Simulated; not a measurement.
# How the atoms sit in BaMg₂Sb₂

BaMg₂Sb₂ in the trigonal space group P3̄m1, a = 4.758 Å and c = 8.056 Å. The picture shows the structure after relaxing cell and atoms with PBEsol.

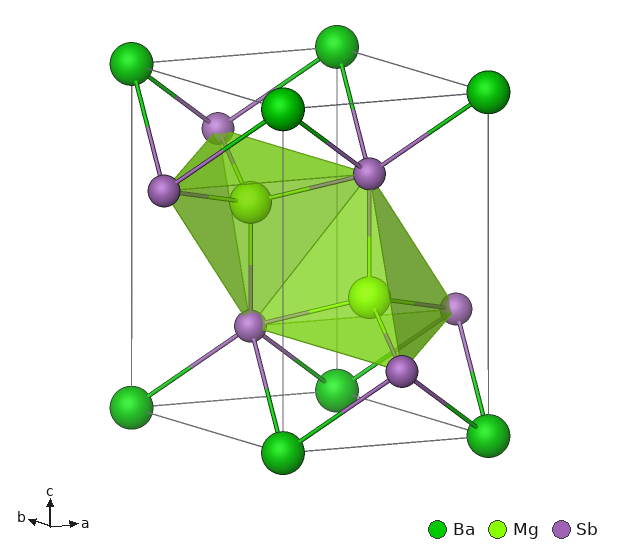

The Mg atoms sit inside the shaded polyhedra. Thin lines mark the conventional cell. Atoms beyond the cell are drawn where they complete the neighbours of those inside.

Around each Ba lie six Sb, at the corners of an octahedron, 3.48 Å away. Each Mg has four Sb neighbours, 2.89–2.90 Å away, at the corners of a tetrahedron. The BaSb₆ octahedra share edges with one another. The MgSb₄ tetrahedra share edges and corners with one another. Each Sb is bound to three Ba and four Mg. The bonds link all atoms into one three-dimensional net.

With 1 formula unit in a cell of 157.9 Å³ the density is 4.52 g/cm³. The run says nothing on whether this crystal structure is the stable one.

Measured cost: 43 s on 1 thread of Arm Neoverse V1, shared host (cell relaxation, PBEsol, BaMg2Sb2, 5 atoms, k-mesh 7×7×4, cutoff 420 eV).
